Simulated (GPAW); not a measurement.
**C: density, localisation and related maps**

```
C
1.0
     2.52210    0.00000    0.00000
     0.00000    0.00000   -4.11860
    -1.26105    2.18420    0.00000
C
4
Direct
  0.17158 0.06066 0.33689
  0.82842 0.56027 0.66311
  0.17419 0.43868 0.33491
  0.82907 0.94154 0.67135
```

Space group P1; not relaxed (largest force 1.4 eV/Å); computed pressure about −3 GPa in this cell.

All numbers below come from GPAW, Kohn-Sham DFT of a periodic cell, WC, PAW data sets made by gpaw-setup for the functional.

The density is the valence pseudo-density of a PAW calculation; it isn't the true density close to the nuclei.

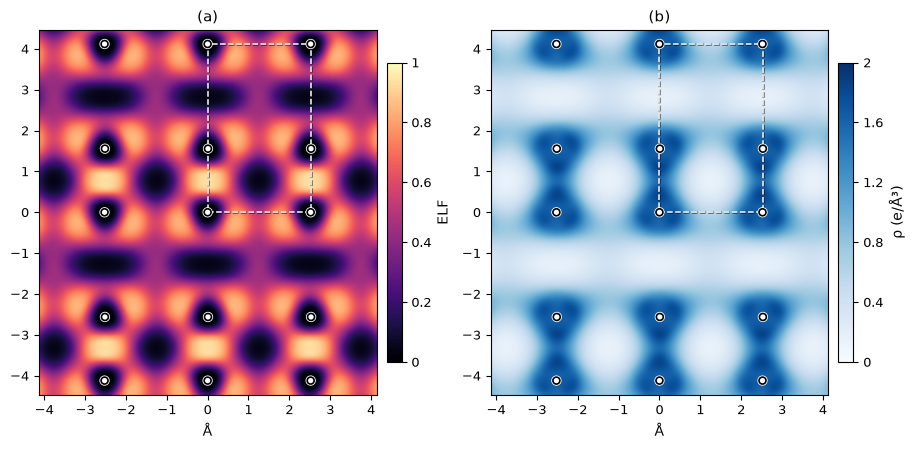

Figure 1. (a) ELF; (b) valence charge density (pseudo) on the (001) plane of the standardised cell. Circles mark the nuclei in the plane (C).

Read the bonding off the picture.

Answer.
- The section cuts through C sites.
- Atoms just off the plane (C, 0.7 Å away) can leave unmarked features too.
- C–C (1.56 Å): ρ is about 1.6 e/Å³ halfway; the ELF peaks at about 0.95 between the atoms, as expected for a covalent bond.
- Between the atoms the lowest density in this plane is 0.15 e/Å³.

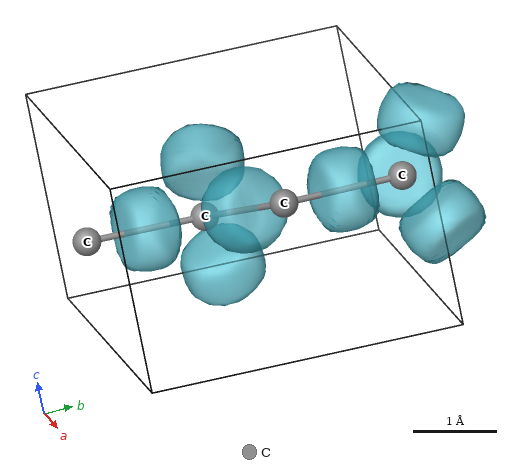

Figure 2. Isosurface of the ELF at 0.7 (cyan), seen at an oblique angle. Core shells and regions of very low density are left out. Sticks mark near contacts.

Where are the electrons localised?

Answer. The ELF exceeds this value in eight regions between bonded C–C atoms (shared pairs), counted in one cell of 4 atoms. Any copies at cell faces, edges or corners count once. Along the contacts the grid gives the following. C–C (1.51 Å): the ELF peaks at about 0.95 between the atoms, as expected for a shared electron pair.

Does the calculation make it a metal, or give it a gap?

Answer. It is gapped, with a Kohn–Sham gap of 3.3 eV on the k-point mesh, an upper bound to the gap of this method.

The GPAW run behind this (4 atoms in its input) took 80 s of wall time on one thread of Intel Xeon Platinum 8488C (Sapphire Rapids). The host was shared with other jobs, which can slow a run.
